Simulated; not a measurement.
# Ca_La in LaVO4 (I4_1/amd), charge 0

Wanted: the geometry of Ca_La at charge 0 in LaVO4 (I4_1/amd), and the states that it brings. We take a cell of 24 host atoms with 1 La taken out and 1 Ca put in.

Calculated with an electronic-structure code; plane-wave PAW DFT, LDA; relaxation and single points of a defect supercell.

### Step 1. The starting structure

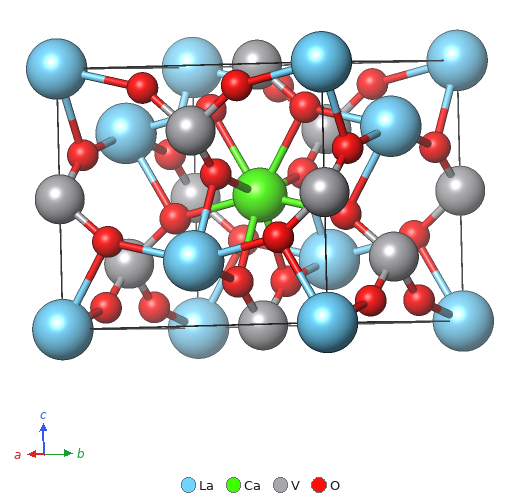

The cell as given, slightly off an axis (lanthanum blue, calcium green, vanadium grey, oxygen red). Some periodic images of atoms are drawn too.

The cell holds 24 atoms: 3 La, 1 Ca, 4 V and 16 O. Its edges and angles: a = 7.354 Å, b = 7.354 Å, c = 6.443 Å, α = 90.0°, β = 90.0°, γ = 90.0°. It derives from LaVO4 (space group I4_1/amd). Nearest the centre at fractional (0.500, 0.500, 0.500): Ca2 at 0.00 Å, O12 at 2.43 Å, O20 at 2.43 Å, O13 at 2.43 Å, O22 at 2.43 Å, O23 at 2.51 Å, O10 at 2.51 Å, O16 at 2.51 Å.

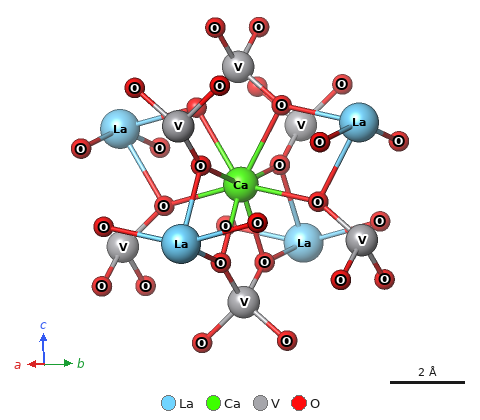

The atoms within 5 Å of the centre.

The host's dielectric constants go in as inputs: (3.93, 3.93, 4.89) for the electrons alone, (10.92, 10.92, 15.62) with the ions, from a response run on this crystal (DFPT, PBEsol) at that run's own cell.

The cell's shortest repeat is 6.4 Å.

The run is spin-polarised, with the moment locked to 1 μB.

### Step 2. Relaxation, LDA

Random displacements of about 0.03 Å break the site symmetry at the start, so that the relaxation can reach a distorted minimum if there is one. Forces are taken at one point at (¼, ¼, ¼). The electron count is odd, so at least one spin is unpaired; this run locks the moment at 1 μB.

q0_M1.relax/input.yaml reads:

```yaml
crystal:
  lattice:
    - [7.3538425, 0.0, 0.0]
    - [0.0, 7.3538425, 0.0]
    - [0.0, 0.0, 6.44333758]
  atoms:
    - { symbol: La, position: [0.0, 0.0, 0.0] }
    - { symbol: Ca, position: [0.5, 0.5, 0.5] }
    - { symbol: La, position: [0.0, 0.5, 0.25] }
    - { symbol: La, position: [0.5, 0.0, 0.75] }
    - { symbol: V, position: [0.0, 0.5, 0.75] }
    - { symbol: V, position: [0.5, 0.0, 0.25] }
    - { symbol: V, position: [0.0, 0.0, 0.5] }
    - { symbol: V, position: [0.5, 0.5, 0.0] }
    - { symbol: O, position: [0.0, 0.17800655, 0.3318451] }
    - { symbol: O, position: [0.5, 0.67800655, 0.8318451] }
    - { symbol: O, position: [0.32199345, 0.0, 0.0818451] }
    - { symbol: O, position: [0.82199345, 0.5, 0.5818451] }
    - { symbol: O, position: [0.17800655, 0.5, 0.5818451] }
    - { symbol: O, position: [0.67800655, 0.0, 0.0818451] }
    - { symbol: O, position: [0.0, 0.82199345, 0.3318451] }
    - { symbol: O, position: [0.5, 0.32199345, 0.8318451] }
    - { symbol: O, position: [0.17800655, 0.0, 0.6681549] }
    - { symbol: O, position: [0.67800655, 0.5, 0.1681549] }
    - { symbol: O, position: [0.0, 0.32199345, 0.9181549] }
    - { symbol: O, position: [0.5, 0.82199345, 0.4181549] }
    - { symbol: O, position: [0.0, 0.67800655, 0.9181549] }
    - { symbol: O, position: [0.5, 0.17800655, 0.4181549] }
    - { symbol: O, position: [0.32199345, 0.5, 0.1681549] }
    - { symbol: O, position: [0.82199345, 0.0, 0.6681549] }
  host:
    repeats: [1, 1, 1]
    atoms:
      - { symbol: La, position: [0.0, 0.0, 0.0] }
      - { symbol: La, position: [0.5, 0.5, 0.5] }
      # ... 22 more atoms of the perfect host
basis:
  ecutwfc: 420
  xc_grid: 2
hamiltonian:
  xc: lda
  pseudopotentials: { kind: paw, paw: { folder: soft_1 }, xc_functional: pbe }
kpoints:
  mp_grid: { grid: [1, 1, 1], shift: [0.25, 0.25, 0.25] }
magnetization:
  spin_polarized: true
  initial_magnetization: 1
  spin_locking: { lock_magnetization: hard }
scf:
  occupations: { method: fixed }
  max_iter: 80
output:
  forces: true
  charged_corrections:
    epsilon: [3.93, 3.93, 4.89]
    static_epsilon: [10.92, 10.92, 15.62]
    defect_position: [0.5, 0.5, 0.5]
relax:
  f_tol: 0.02
  max_steps: 80
  random_displacement: { amplitude: 0.03, seed: 3726 }
checkpoint:
  write: "../q0_M1.relax.run"
  compress: false
  write_wavefunctions: true
  write_every: 100000
```

Started as:

```sh
$ dft run input.yaml --threads 8 --pin off --max-ram 15073MiB --backend cpu --events-out ev --progress --plain --runs-dir out
```

Numbers of over 12 decimals in the logs are rounded to 6 here.

Output:

```text
[... repeated set-up lines and file paths are left out, and long positions are rounded to six places ...]
Engine: dft, aarch64-unknown-linux-gnu
Pseudopotentials: kind: paw
Pseudopotential: La, paw, valence charge 11, recommended cutoff 420 eV (normal), soft_1/La.paw
Pseudopotential: Ca, paw, valence charge 10, recommended cutoff 420 eV (normal), soft_1/Ca.paw
Pseudopotential: V, paw, valence charge 13, recommended cutoff 420 eV (normal), soft_1/V.paw
Pseudopotential: O, paw, valence charge 6, recommended cutoff 420 eV (normal), soft_1/O.paw
Functional definition: SPW92
  exchange = slater_x
  correlation = pw_c
Crystal: 24 atoms, lattice volume = 348.449 Å³
Basis set: ecut = 420 eV, 6893 PW (Γ), exchange–correlation on 100×100×90 points (8 copies of the dense FFT grid, shifted against one another)
Bands: 120, of which v1, the nominal top of the filled ones, is band 96 counted from 1 (95 counted from 0)
Symmetry: 1 space group operations
k-points: 1
Non-local potential: La, projectors of the file, l = 0: 3, l = 1: 2, l = 2: 2, l = 3: 3
Non-local potential: Ca, projectors of the file, l = 0: 3, l = 1: 2, l = 2: 2
Non-local potential: V, projectors of the file, l = 0: 3, l = 1: 2, l = 2: 3, l = 3: 1
Non-local potential: O, projectors of the file, l = 0: 2, l = 1: 2, l = 2: 1
PAW form: soft (Blöchl's): semilocal exchange-correlation on the pseudo side does not see the compensation charge
PAW frozen core: La, regenerated for the run's functional, and the local potential with it (the file was generated under x = pbe(κ = 0.804, μ = 0.219515), c = pbe(β = 0.066725))
PAW frozen core: Ca, regenerated for the run's functional, and the local potential with it (the file was generated under x = pbe(κ = 0.804, μ = 0.219515), c = pbe(β = 0.066725))
PAW frozen core: V, regenerated for the run's functional, and the local potential with it (the file was generated under x = pbe(κ = 0.804, μ = 0.219515), c = pbe(β = 0.066725))
PAW frozen core: O, regenerated for the run's functional, and the local potential with it (the file was generated under x = pbe(κ = 0.804, μ = 0.219515), c = pbe(β = 0.066725))
PAW one-centre angular grid: La, 590 points (default); XC on 64 Gauss nodes
PAW one-centre angular grid: Ca, 110 points (default); XC on 64 Gauss nodes
PAW one-centre angular grid: V, 590 points (default); XC on 64 Gauss nodes
PAW one-centre angular grid: O, 110 points (default); XC on 64 Gauss nodes
Initial density: superposition of atomic densities (chi_scale 0.1, normalization cell, long waves kept (reshape's long-wave potential 0.02 eV rms))
Starting moments: Σ|m| = 1 μB on 24 of 24 sites
Initial wavefunctions: pseudopotential atomic-orbital guess
Functional: x = slater, c = lda
SCF iter   1: F=—  HF=-40361.275762 eV  |F-HF|=—  |Δ(HF+E_count)|=         —  Δρ=3.18e-2 (↑2.66e-2 ↓3.18e-2)  dr2=1.56e1  dr2_m=1.28e-1  M=1.000 μB ∫|m|=1.055 μB  β_m=0.30  ethr=3.10e-3  ⟨swp⟩=3.0  Hψ=678  notcnv=0  defer=35
preconditioner: auto → Resta (q_TF=auto, 2.468 Å⁻¹)  ε∞=6.5  [insulator: Δε(μ)=0.268 eV  Ē_g=10.385 eV  n_scr=84 (ndim 8)  ℏωp=24.4 eV  f_vac=0.000  ε∞_Penn≈6.5]
spin=Collinear: Resta preconditioning applied to the charge; magnetization (m = ρ↑ − ρ↓) channel mixes plain (no charge-response kernel on spin).
SCF iter   2: F=—  HF=-40358.876519 eV  |F-HF|=—  |Δ(HF+E_count)|=    2.40e0  Δρ=2.00e-2 (↑1.86e-2 ↓2.00e-2)  dr2=7.49e0  dr2_m=4.04e-2  M=1.000 μB ∫|m|=1.096 μB  β_m=0.53  ethr=3.10e-3  ⟨swp⟩=3.0  Hψ=357  notcnv=0  defer=40
SCF iter   3: F=—  HF=-40357.370695 eV  |F-HF|=—  |Δ(HF+E_count)|=    1.51e0  Δρ=2.57e-2 (↑1.80e-2 ↓2.57e-2)  dr2=7.51e0  dr2_m=1.49e-1  M=1.000 μB ∫|m|=1.210 μB  β_m=0.45  ethr=3.10e-3  ⟨swp⟩=4.0  Hψ=684  notcnv=0  defer=32
SCF iter   4: F=—  HF=-40356.266321 eV  |F-HF|=—  |Δ(HF+E_count)|=    1.10e0  Δρ=7.72e-3 (↑4.77e-3 ↓7.72e-3)  dr2=6.75e-1  dr2_m=2.06e-2  M=1.000 μB ∫|m|=1.240 μB  β_m=0.47  ethr=3.10e-3  ⟨swp⟩=2.0  Hψ=318  notcnv=0  defer=37
SCF iter   5: F=—  HF=-40356.167940 eV  |F-HF|=—  |Δ(HF+E_count)|=   9.84e-2  Δρ=5.24e-3 (↑3.62e-3 ↓5.24e-3)  dr2=3.09e-1  dr2_m=6.58e-3  M=1.000 μB ∫|m|=1.266 μB  β_m=0.47  ethr=3.53e-4  ⟨swp⟩=2.5  Hψ=350  notcnv=0  defer=45
SCF iter   6: F=—  HF=-40356.142077 eV  |F-HF|=—  |Δ(HF+E_count)|=   2.59e-2  Δρ=3.77e-3 (↑1.81e-3 ↓3.77e-3)  dr2=9.42e-2  dr2_m=7.29e-3  M=1.000 μB ∫|m|=1.275 μB  β_m=0.52  ethr=1.62e-4  ⟨swp⟩=3.0  Hψ=312  notcnv=0  defer=44
SCF iter   7: F=—  HF=-40356.142355 eV  |F-HF|=—  |Δ(HF+E_count)|=   2.78e-4  Δρ=2.27e-3 (↑1.06e-3 ↓2.27e-3)  dr2=3.49e-2  dr2_m=2.43e-3  M=1.000 μB ∫|m|=1.280 μB  β_m=0.47  ethr=4.93e-5  ⟨swp⟩=2.5  Hψ=326  notcnv=0  defer=45
SCF iter   8: F=—  HF=-40356.141097 eV  |F-HF|=—  |Δ(HF+E_count)|=   1.26e-3  Δρ=1.09e-3 (↑4.98e-4 ↓1.09e-3)  dr2=7.11e-3  dr2_m=6.07e-4  M=1.000 μB ∫|m|=1.281 μB  β_m=0.48  ethr=1.83e-5  ⟨swp⟩=2.0  Hψ=281  notcnv=0  defer=45
SCF iter   9: F=—  HF=-40356.140829 eV  |F-HF|=—  |Δ(HF+E_count)|=   2.68e-4  Δρ=5.28e-4 (↑3.56e-4 ↓5.28e-4)  dr2=2.71e-3  dr2_m=1.06e-4  M=1.000 μB ∫|m|=1.281 μB  β_m=0.46  ethr=3.72e-6  ⟨swp⟩=2.0  Hψ=331  notcnv=0  defer=45
SCF iter  10: F=—  HF=-40356.140986 eV  |F-HF|=—  |Δ(HF+E_count)|=   1.57e-4  Δρ=1.67e-4 (↑1.47e-4 ↓1.67e-4)  dr2=3.55e-4  dr2_m=8.27e-6  M=1.000 μB ∫|m|=1.280 μB  β_m=0.51  ethr=1.42e-6  ⟨swp⟩=2.0  Hψ=324  notcnv=0  defer=45
SCF iter  11: F=—  HF=-40356.141108 eV  |F-HF|=—  |Δ(HF+E_count)|=   1.22e-4  Δρ=2.34e-4 (↑1.23e-4 ↓2.34e-4)  dr2=4.04e-4  dr2_m=2.19e-5  M=1.000 μB ∫|m|=1.279 μB  β_m=0.41  ethr=1.86e-7  ⟨swp⟩=2.0  Hψ=359  notcnv=0  defer=45
SCF iter  12: F=—  HF=-40356.141090 eV  |F-HF|=—  |Δ(HF+E_count)|=   1.73e-5  Δρ=6.79e-5 (↑3.98e-5 ↓6.79e-5)  dr2=3.90e-5  dr2_m=1.93e-6  M=1.000 μB ∫|m|=1.279 μB  β_m=0.41  ethr=1.86e-7  ⟨swp⟩=2.0  Hψ=300  notcnv=0  defer=45
SCF iter  13: F=—  HF=-40356.141093 eV  |F-HF|=—  |Δ(HF+E_count)|=   2.79e-6  Δρ=4.42e-5 (↑2.83e-5 ↓4.42e-5)  dr2=1.32e-5  dr2_m=1.27e-6  M=1.000 μB ∫|m|=1.279 μB  β_m=0.51  ethr=2.04e-8  ⟨swp⟩=2.0  Hψ=286  notcnv=0  defer=45
SCF iter  14: F=—  HF=-40356.141097 eV  |F-HF|=—  |Δ(HF+E_count)|=   3.90e-6  Δρ=2.72e-5 (↑1.84e-5 ↓2.72e-5)  dr2=6.65e-6  dr2_m=1.94e-7  M=1.000 μB ∫|m|=1.278 μB  β_m=0.47  ethr=5.24e-9  ⟨swp⟩=3.5  Hψ=621  notcnv=0
SCF iter  15: F=—  HF=-40356.141097 eV  |F-HF|=—  |Δ(HF+E_count)|=   1.39e-7  Δρ=1.73e-5 (↑8.27e-6 ↓1.73e-5)  dr2=2.02e-6  dr2_m=1.80e-7  M=1.000 μB ∫|m|=1.278 μB  β_m=0.46  ethr=3.48e-9  ⟨swp⟩=3.0  Hψ=533  notcnv=0
[...]
SCF iter   6: F=—  HF=-40356.308045 eV  |F-HF|=—  |Δ(HF+E_count)|=   6.82e-4  Δρ=3.31e-5 (↑2.09e-5 ↓3.31e-5)  dr2=7.49e-6  dr2_m=4.76e-7  M=1.000 μB ∫|m|=1.288 μB  β_m=0.40  ethr=1.42e-8  ⟨swp⟩=2.0  Hψ=304  notcnv=0  defer=32
SCF iter   7: F=—  HF=-40356.308044 eV  |F-HF|=—  |Δ(HF+E_count)|=   4.80e-7  Δρ=1.55e-5 (↑1.28e-5 ↓1.55e-5)  dr2=2.58e-6  dr2_m=5.24e-8  M=1.000 μB ∫|m|=1.288 μB  β_m=0.40  ethr=3.92e-9  ⟨swp⟩=2.0  Hψ=326  notcnv=0  defer=32
SCF iter   8: F=—  HF=-40356.308044 eV  |F-HF|=—  |Δ(HF+E_count)|=   1.87e-7  Δρ=9.16e-6 (↑5.68e-6 ↓9.16e-6)  dr2=6.68e-7  dr2_m=3.61e-8  M=1.000 μB ∫|m|=1.288 μB  β_m=0.42  ethr=1.35e-9  ⟨swp⟩=2.0  Hψ=262  notcnv=0  defer=32
SCF iter   9: F=—  HF=-40356.308044 eV  |F-HF|=—  |Δ(HF+E_count)|=   1.32e-8  Δρ=5.00e-6 (↑3.13e-6 ↓5.00e-6)  dr2=1.87e-7  dr2_m=1.30e-8  M=1.000 μB ∫|m|=1.288 μB  β_m=0.45  ethr=3.49e-10  ⟨swp⟩=2.0  Hψ=294  notcnv=0  defer=32
iter 10 did not close the SCF: its close was put off for a magnetic moment that had not settled (scf_convergence_deferred on its scf_iter line)
SCF iter  10: F=-40356.308044 eV  HF=-40356.308044 eV  |F-HF|=1.40e-8  |Δ(HF+E_count)|=   2.47e-9  Δρ=2.75e-6 (↑1.95e-6 ↓2.75e-6)  dr2=5.92e-8  dr2_m=4.25e-9  M=1.000 μB ∫|m|=1.288 μB  β_m=0.54  ethr=5.24e-11  ⟨swp⟩=3.0  Hψ=596  notcnv=0
iter 11 did not close the SCF: its close was put off for a magnetic moment that had not settled (scf_convergence_deferred on its scf_iter line)
SCF iter  11: F=-40356.308044 eV  HF=-40356.308044 eV  |F-HF|=3.69e-8  |Δ(HF+E_count)|=   9.32e-9  Δρ=2.61e-6 (↑1.21e-6 ↓2.61e-6)  dr2=4.87e-8  dr2_m=2.89e-9  M=1.000 μB ∫|m|=1.288 μB  β_m=0.45  ethr=3.10e-11  ⟨swp⟩=1.0  Hψ=607  notcnv=0
iter 12 did not close the SCF: its close was put off for a magnetic moment that had not settled (scf_convergence_deferred on its scf_iter line)
SCF iter  12: F=-40356.308044 eV  HF=-40356.308044 eV  |F-HF|=6.00e-9  |Δ(HF+E_count)|=   2.68e-9  Δρ=1.40e-6 (↑4.79e-7 ↓1.40e-6)  dr2=1.05e-8  dr2_m=1.33e-9  M=1.000 μB ∫|m|=1.288 μB  β_m=0.46  ethr=2.55e-11  ⟨swp⟩=2.0  Hψ=551  notcnv=0
SCF iter  13: F=-40356.308044 eV  HF=-40356.308044 eV  |F-HF|=2.18e-9  |Δ(HF+E_count)|=  2.11e-10  Δρ=5.39e-7 (↑4.61e-7 ↓5.39e-7)  dr2=3.44e-9  dr2_m=5.25e-11  M=1.000 μB ∫|m|=1.288 μB  ethr=5.51e-12  ⟨swp⟩=1.0  Hψ=543  notcnv=0
SCF 6 converged in 13 iterations: F = -40356.308044 eV  dr2 = 3.44e-9
relax step   6: F+E_penalty+E_count = -40356.30804420 eV  Δ(F+E_penalty+E_count) = -8.665e-4 eV  max|allowed force component| = 1.461e-2 eV/Å  Δτ_max = 0.0105 Å  (13 SCF iters, accepted)
NSCF: frozen V_eff on 1 k-points
the band table was solved once a step of the walk had ended and its energy, with any forces and stress, was formed, with the checks that follow a solve (1280 applications of the Hamiltonian). They found nothing against the state; [...]
SCF converged after 13 iterations
Stability checked in part: among states of this total moment the steps that led to this state did not find it unstable. No probe was made; neither looks for a lower state of another moment (fixed_total_moment; see scf.lower_state_search)
Magnetization: 1.0000 μB (96.0000 up, 95.0000 down)
Absolute magnetization: 1.2880 μB (∫|ρ↑−ρ↓|, with the PAW one-centre terms)
Spin contamination: 0.0025 ħ² per cell (⟨S²⟩ above its minimum at these occupations)
Per-site moments (μB) at R_I (Å): [(-0.001636, 0.996499), (-0.00201555, 0.996048), (-0.00229186, 0.997316), [... 21 left out ...]
Free energy (F): -40356.308044 eV
Harris-Foulkes:  -40356.308044 eV  (|F-HF|=2.18e-9)
Internal energy: -40356.308044 eV  (E = F + TS)
E sigma→0 (E₀):  -40356.308044 eV
Fermi energy:    5.205389 (↑ 5.105607, ↓ 5.205389) eV
--- Per-component energies (eV) ---
  E_band       = -1640.696661
  E_kinetic    = 4662.634407
  E_local      = -15169.624233  (includes V_loc(G=0)·N_el)
  E_nonlocal   = 1569.612011
  E_hartree    = 5882.237852
  E_xc         = -2130.255326
  E_vxc        = -2615.099332  (∫ρ·V_xc dr)
  E_paw        = -23269.802150  (= ΣΔE_a)
  E_vpaw       = -1852.713473  (= ΣTr[D̂ρ^β])
  E_aug_tail   = 0.017193  (compensation charges beyond the density's cutoff)
  E_ewald      = -11905.311786
  E_core_change = 4.183989  (= ΣΔE_core)
  E_smearing   = -0.000000  (= −TS)
  E_closure    = 0.000000  (closes the sum)
  Σ components = -40356.308044   (vs F -40356.308044, Δ=0.00e0)
--- Forces (eV/Å), atoms counted from 1 ---
  atom   1  La     0.00561370     0.00351675     0.00097638
  atom   2  Ca     0.00012523    -0.00399526     0.00026789
  atom   3  La    -0.00282722    -0.01077327     0.00481068
  atom   4  La    -0.00644616     0.00163305    -0.00397954
  atom   5  V     -0.00346357    -0.01116338    -0.00198180
  atom   6  V      0.00797016     0.00494989     0.00517480
  atom   7  V      0.00600612     0.01224578    -0.00017854
  atom   8  V      0.00014243     0.00506406    -0.00278601
  atom   9  O     -0.00059985    -0.00412874     0.00377717
  atom  10  O     -0.00118780    -0.00887009     0.00160591
  atom  11  O      0.00494884    -0.00519963     0.00204887
  atom  12  O      0.00350545     0.00452172     0.00036121
  atom  13  O     -0.00364621     0.00468244     0.00263410
  atom  14  O     -0.00997337    -0.00087802     0.00389606
  atom  15  O     -0.00003056    -0.01065790    -0.00625838
  atom  16  O      0.00278366     0.01232499     0.00294333
  atom  17  O     -0.00052231    -0.00158133     0.00428729
  atom  18  O     -0.00803654     0.00266848    -0.00044265
  atom  19  O      0.00047515     0.01461281    -0.01116330
  atom  20  O      0.00098119     0.00400679    -0.00334747
  atom  21  O      0.00213711    -0.00283246    -0.00310492
  atom  22  O      0.00317453    -0.00800948    -0.00912278
  atom  23  O      0.00461708     0.00030758     0.00501886
  atom  24  O     -0.00572624    -0.00245412     0.00456981
  max |Σ_I F_I| component: 2.08e-5 eV/Å
--- Band table (eV) ---
  k-point 0 ↑: bands = ["-57.4557", "-57.2873", "-57.2871", "-57.2519", [... 112 left out ...] "11.0185", "11.0909", "11.0917", "11.1267"]
  k-point 0 ↓: bands = ["-57.4662", "-57.3121", "-57.3118", "-57.2973", [... 112 left out ...] "11.0212", "11.0921", "11.0935", "11.1294"]
--- Relaxed structure (6 steps of the walk, 6 accepted, 0 SCFs on fresh bases) ---
  F+E_penalty+E_count = -40356.30804420 eV   max|allowed force component| = 1.461e-2 eV/Å
  atoms:
    - { symbol: La, position: [-0.002472, 0.001734, 0.000674] }
    - { symbol: Ca, position: [0.499760, 0.499526, 0.500717] }
    - { symbol: La, position: [5.265713394530648e-5, 0.501584, 0.253976] }
    - { symbol: La, position: [0.498044, -0.000883, 0.747552] }
    - { symbol: V, position: [-0.000901, 0.501656, 0.751252] }
    - { symbol: V, position: [0.497409, 0.000308, 0.250330] }
    - { symbol: V, position: [-0.001304, 0.000818, 0.500658] }
    - { symbol: V, position: [0.500712, 0.498481, 0.000674] }
    - { symbol: O, position: [0.000237, 0.179463, 0.334116] }
    - { symbol: O, position: [0.503209, 0.679504, 0.836742] }
    - { symbol: O, position: [0.318801, 0.001202, 0.080017] }
    - { symbol: O, position: [0.819462, 0.501104, 0.586655] }
    - { symbol: O, position: [0.179481, 0.503040, 0.587925] }
    - { symbol: O, position: [0.676662, 0.000446, 0.081577] }
    - { symbol: O, position: [-0.000611, 0.823298, 0.332263] }
    - { symbol: O, position: [0.501019, 0.318880, 0.834144] }
    - { symbol: O, position: [0.176263, -0.000193, 0.669018] }
    - { symbol: O, position: [0.680170, 0.497488, 0.167439] }
    - { symbol: O, position: [-0.000971, 0.322594, 0.920288] }
    - { symbol: O, position: [0.496021, 0.819823, 0.413512] }
    - { symbol: O, position: [-0.001897, 0.680446, 0.921358] }
    - { symbol: O, position: [0.497685, 0.179858, 0.415129] }
    - { symbol: O, position: [0.319561, 0.496850, 0.164306] }
    - { symbol: O, position: [0.820061, -0.000409, 0.667188] }
```

It took 14 s on 8 threads of Arm Neoverse V2, shared host; peak memory 0.8 GiB; 95 s of CPU time.

[end of part 1 of 3]

[Logs are printed without paths, hosts, clocks, repeated set-up lines and the standing remarks that a program may print on its own settings, such as how far it seeks lower states.]

[Hosts, paths, dates, database ids (printed as entryN), source tags and the programs' standing remarks are cut or masked in the printed files.]

[A defect's name tells the site on which it was built; relaxed atoms can leave that site.]

[For some hosts the program warned that the k-mesh of the response run may be too coarse for force constants and the static dielectric constant; such warnings are not shown here.]
